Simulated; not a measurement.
## Relaxing fluorite-type NbH2, an end member of the NbH2–ScH2 series (96 atoms)

Wanted: the relaxed structure of fluorite-type NbH2, an end member of the NbH2–ScH2 series (96 atoms) and its electronic structure.

Main program and level: unnamed code; Kohn-Sham DFT, LDA, PAW (set soft_2), plane waves.

**1. Set-up**

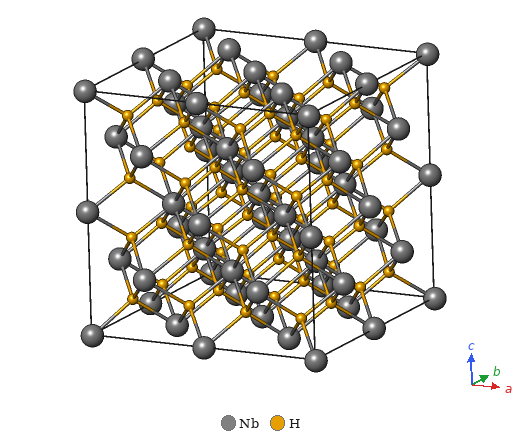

The starting structure, seen slightly off an axis (niobium grey, hydrogen orange). Some periodic images of atoms are drawn too.

The cell holds 96 atoms: 32 Nb and 64 H. Its edges and angles: a = 9.126 Å, b = 9.126 Å, c = 9.126 Å, α = 90.0°, β = 90.0°, γ = 90.0°. It derives from NbH2 (fluorite-type), repeated 2×2×2. Fluorite-type NbH2, 2 x 2 x 2 conventional cells, 0 of 32 Nb sites given to Sc at random (x = 0.000), lattice by Vegard's rule (a = 4.563 Å); every coordinate displaced by a Gaussian of 0.02 Å.

**2. Relaxation**

With the cell held, the atoms are moved downhill towards a nearby minimum.

input.yaml reads:

```yaml
crystal:
  lattice:
    - [9.126, 0.0, 0.0]
    - [0.0, 9.126, 0.0]
    - [0.0, 0.0, 9.126]
  atoms:
    - { symbol: Nb, position: [0.00247, 0.00266, 0.99588] }
    - { symbol: H, position: [0.12294, 0.12456, 0.12682] }
    - { symbol: H, position: [0.37776, 0.37584, 0.37789] }
    - { symbol: Nb, position: [0.00224, 0.24982, 0.24703] }
    [... 86 atom lines left out ...]
    - { symbol: Nb, position: [0.74709, 0.50386, 0.75323] }
    - { symbol: H, position: [0.87425, 0.62537, 0.87681] }
    - { symbol: H, position: [0.62399, 0.87588, 0.6215] }
    - { symbol: Nb, position: [0.75022, 0.74966, 0.50205] }
    - { symbol: H, position: [0.87523, 0.87572, 0.62562] }
    - { symbol: H, position: [0.62447, 0.62591, 0.87234] }
kpoints:
  mp_grid: { grid: [2, 2, 2] }
hamiltonian:
  xc: lda
scf:
  occupations: { method: fermi_dirac, width: 0.05 }
output:
  forces: true
relax:
  f_tol: 0.03
  max_steps: 41
```

Command:

```sh
dft run input.yaml --threads 4 --pin off --max-ram 8192MiB --backend cpu --events-out ev --progress --plain --runs-dir out
```

Elapsed: 2.2 min, on 4 threads of Arm Neoverse V2, shared host; peak memory 5.2 GiB.

Relaxation path:

```csv
step,energy less that of the first step (eV),largest force component (eV/Å)
1,0.0000,0.6764
2,-0.1964,0.3989
3,-0.3658,0.0107
4,-0.3658,0.0107
```

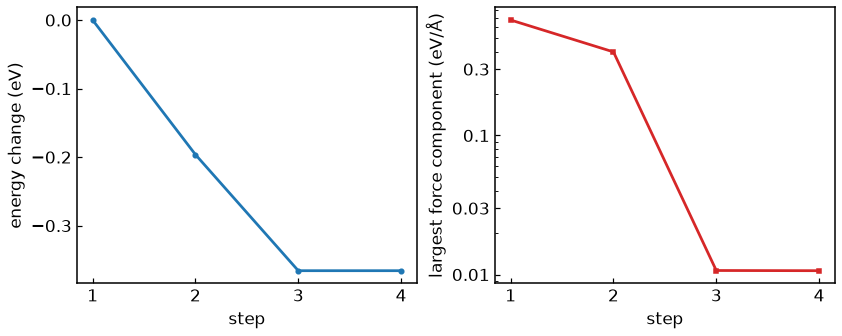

Energy and largest force along the relaxation.

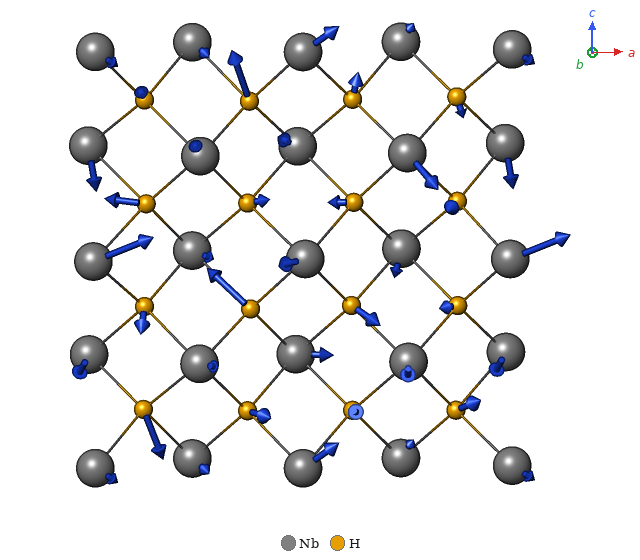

Displacements in the relaxation, exaggerated; the longest in the cell stands for 0.07 Å. Drawn is a slice 4 Å thick, seen along the normal of the ac plane.

The atoms that moved most (Å):

```csv
atom,dx,dy,dz,length
H44,-0.021,-0.035,0.057,0.070
Nb37,0.054,-0.032,0.025,0.067
H32,-0.043,0.030,0.040,0.066
H26,0.022,0.017,-0.053,0.060
H56,0.030,0.004,-0.044,0.053
Nb52,-0.046,0.006,0.021,0.051
Nb1,-0.024,-0.022,0.039,0.051
Nb91,0.025,-0.033,-0.029,0.051
```

The relaxation changed the energy by -3.81 meV/atom, and atoms moved by 0.034 Å r.m.s., 0.07 Å at most.

**3. Structure statistics after relaxation**

Density 6.64 g/cm³, 7.917 Å³ an atom.

Pair distribution functions g(r), in bins of 0.2 Å:

```csv
r (Å),total,H-H,H-Nb,Nb-Nb
1.90,4.30,0.00,9.70,0.00
2.10,0.00,0.00,0.00,0.00
2.30,2.44,5.50,0.00,0.00
2.50,0.00,0.00,0.00,0.00
2.70,0.00,0.00,0.00,0.00
2.90,0.00,0.00,0.00,0.00
3.10,0.00,0.00,0.00,0.00
3.30,3.63,5.45,0.00,10.90
3.50,0.00,0.00,0.00,0.00
3.70,3.54,0.00,7.95,0.00
3.90,1.06,2.40,0.00,0.00
4.10,0.00,0.00,0.00,0.00
4.30,0.00,0.00,0.00,0.00
4.50,0.91,1.35,0.00,2.71
4.70,0.00,0.00,0.00,0.00
4.90,2.04,0.00,4.58,0.00
5.10,1.92,4.32,0.00,0.00
5.30,0.00,0.00,0.00,0.00
5.50,2.43,3.65,0.00,7.30
5.70,0.00,0.00,0.00,0.00
5.90,1.92,0.00,4.30,0.00
6.10,0.00,0.00,0.00,0.00
6.30,0.00,0.00,0.00,0.00
6.50,0.90,1.35,0.00,2.71
6.70,2.23,0.00,5.00,0.00
6.90,1.35,3.04,0.00,0.00
7.10,0.00,0.00,0.00,0.00
7.30,1.45,2.17,0.00,4.34
```

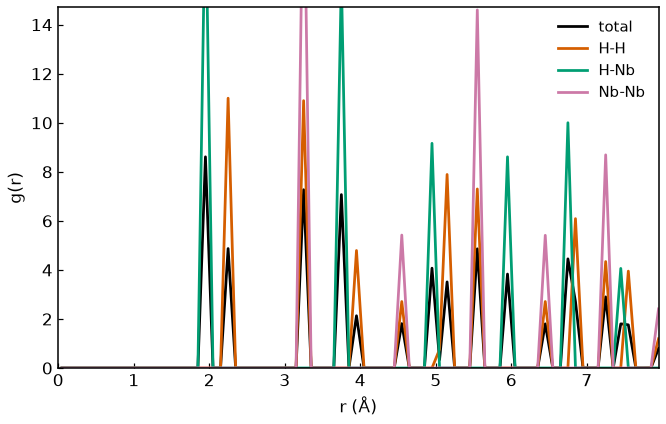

Pair distribution functions, with peaks cut at 14.

Bonds by pair of elements; cutoffs follow the first minimum of g(r), held within bounds set by covalent radii, and pairs that aren't listed don't count as bonded:

```csv
pair A-B,cutoff (Å),bonds,mean length (Å),spread (Å),shortest (Å),B about A,A about B
H-Nb,2.54,256,1.98,0.001,1.97,4,8
```

How many atoms have how many bonded neighbours:

```csv
element,mean,4,8
H,4,64,0
Nb,8,0,32
```

Bond angles (no mean is given where the spread exceeds 20°):

```csv
angle,count,mean (°),spread (°)
H-Nb-H,896,-,-
Nb-H-Nb,384,110,0
```

Counting bonds as in the table, all H atoms have 4 and all Nb atoms have 8 bonded neighbours.

**4. Single point at the relaxed geometry**

One more single point at the end of the walk gives the fuller output and checks the residual forces.

input.yaml reads:

```yaml
crystal:
  lattice:
    - [9.126, 0.0, 0.0]
    - [0.0, 9.126, 0.0]
    - [0.0, 0.0, 9.126]
  atoms:
    - { symbol: Nb, position: [0.99981, 0.00029, 0.00013] }
    - { symbol: H, position: [0.12473, 0.12529, 0.12525] }
    - { symbol: H, position: [0.37446, 0.37526, 0.37521] }
    - { symbol: Nb, position: [0.99974, 0.25028, 0.25027] }
    [... 86 atom lines left out ...]
    - { symbol: Nb, position: [0.74978, 0.50022, 0.75003] }
    - { symbol: H, position: [0.87481, 0.6252, 0.87499] }
    - { symbol: H, position: [0.62486, 0.87513, 0.62516] }
    - { symbol: Nb, position: [0.74979, 0.75011, 0.5001] }
    - { symbol: H, position: [0.87477, 0.87523, 0.62497] }
    - { symbol: H, position: [0.62496, 0.62513, 0.87506] }
kpoints:
  mp_grid: { grid: [2, 2, 2] }
hamiltonian:
  xc: lda
scf:
  occupations: { method: fermi_dirac, width: 0.05 }
output:
  forces: true
  stress: true
  populations: true
  dos:
    method: { smearing: { sigma: 0.08 } }
    de: 0.1
    projected: { site_lists: { H: [H], Nb: [Nb] } }
  eigenvalues: true
  write_density: true
  write_potential: true
  volumetric_format: npy
```

Elapsed: 83 s, on 4 threads; peak memory 5.1 GiB; 5.4 min of CPU time.

Numbers from this run:

* free energy: -143194.5728 eV
* free energy per atom: -1491.6101 eV/atom
* SCF cycles: 7
* pressure: -7.921 GPa
* r.m.s. force component: 0.00268 eV/Å
* longest force: 0.01135 eV/Å
* Fermi energy: 14.96 eV
* levels partly filled by over 2 per cent: 96
* spilling of the projection: 0.003292

Löwdin charges by element (they lack the spilled electrons, 0.016 e an atom on average):

```csv
element,coordination,atoms,mean charge (e),spread,least,most
H,all,64,-0.0712,2.0e-4,-0.0716,-0.0708
Nb,all,32,0.192,2.0e-4,0.192,0.192
```

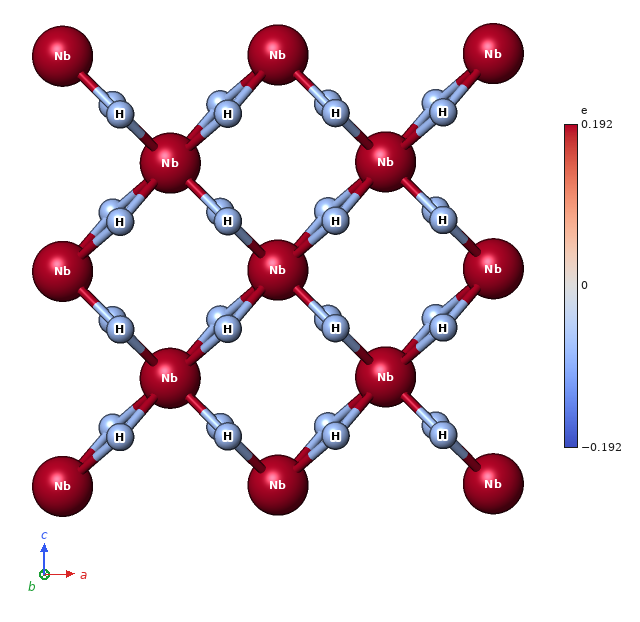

Atoms coloured by Löwdin charge. Drawn is a slice 4 Å thick, seen along the normal of the ac plane.

States in the cell by windows of 1 eV, zero at the Fermi level; the larger projections on atomic orbitals stand beside the total:

```csv
from (eV),to (eV),total,Nb d,H s,Nb s
-10,-9,5.0,0.2,2.1,2.6
-9,-8,20.4,5.1,8.9,5.6
-8,-7,23.8,12.2,9.6,1.5
-7,-6,39.2,16.7,19.3,1.8
-6,-5,31.5,11.2,18.4,0.6
-5,-4,6.4,3.4,2.8,0.1
-4,-3,13.1,11.8,0.9,0.2
-3,-2,22.5,21.4,0.3,0.2
-2,-1,32.9,31.6,0.4,0.3
-1,0,29.0,28.5,0.1,0.0
0,1,35.9,34.1,0.6,0.5
1,2,46.6,44.3,1.1,0.2
2,3,48.9,44.8,2.5,0.5
```

The curve was stored every 0.10 eV, coarse against its broadening of 0.08 eV, so these counts are rough.

Between -26 and -10 eV lie 2 more states.

The stored curve holds about 225 of the 480 electrons; the rest, give or take the few that broadening carries across the Fermi level, lie in deeper levels below its range.

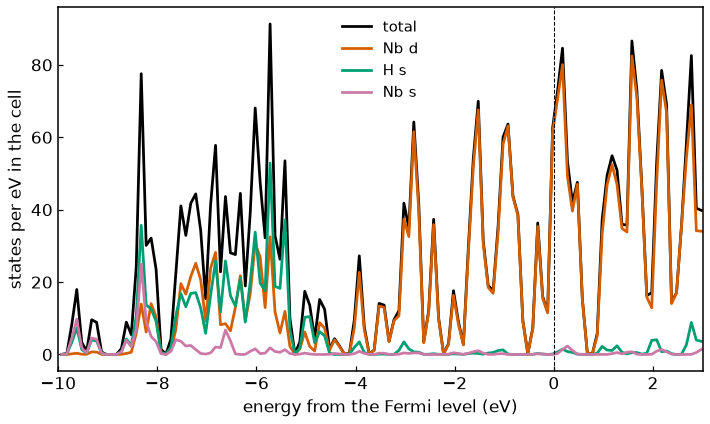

Total and projected density of states, with the broadening of the input.

The levels nearest the highest filled one (over half full), pooled over k-points and spins:

```csv
level less the highest filled one (eV),occupation
-0.0026,1.34
-0.002,1.34
-0.0016,1.33
-0.0011,1.33
-6.0e-4,1.33
0,1.32
0.0488,0.846
0.0494,0.84
0.0496,0.838
0.0496,0.838
0.05,0.834
0.0504,0.83
```

Mean Löwdin charges: H -0.07, Nb +0.19 e (they miss 0.33 % of the electrons, so they add up to more than the cell's charge). Charges this small depend on the projection, at times even in sign. Within 0.4 eV of the Fermi level the largest share is Nb d (97 % of the projected weight).

**5. Summary of results**

```
energy change in the relaxation : -3.81 meV/atom
r.m.s. displacement             : 0.034 Å
largest displacement            : 0.07 Å
free energy per atom            : -1491.6101 eV/atom
density                         : 6.636 g/cm³
pressure                        : -7.921 GPa
r.m.s. force component          : 0.00268 eV/Å
wall time of the 2 DFT runs     : 3.6 min
```

Relaxation lowers the energy by 3.81 meV/atom and moves atoms by 0.034 Å r.m.s. By the final cutoffs no bond was broken or made. The r.m.s. move is of the size of the random displacements put into the start (0.035 Å r.m.s. in three dimensions). First to last step the energy falls by 0.366 eV; the largest move, 0.07 Å, is that of H44. Counting bonds as in the table, all H atoms have 4 and all Nb atoms have 8 bonded neighbours. 96 levels are partly filled, by over 2 % (on the run's k-points): no clear gap opens at this level.

**Limits.** The pressure of -7.9 GPa shows the cell to be stretched for this functional.

[Logs are printed without paths, hosts, clocks, repeated set-up lines and the standing remarks that a program may print on its own settings, such as how far it seeks lower states.]

[Hosts, paths, dates, database ids (printed as entryN), source tags and the programs' standing remarks are cut or masked in the printed files.]
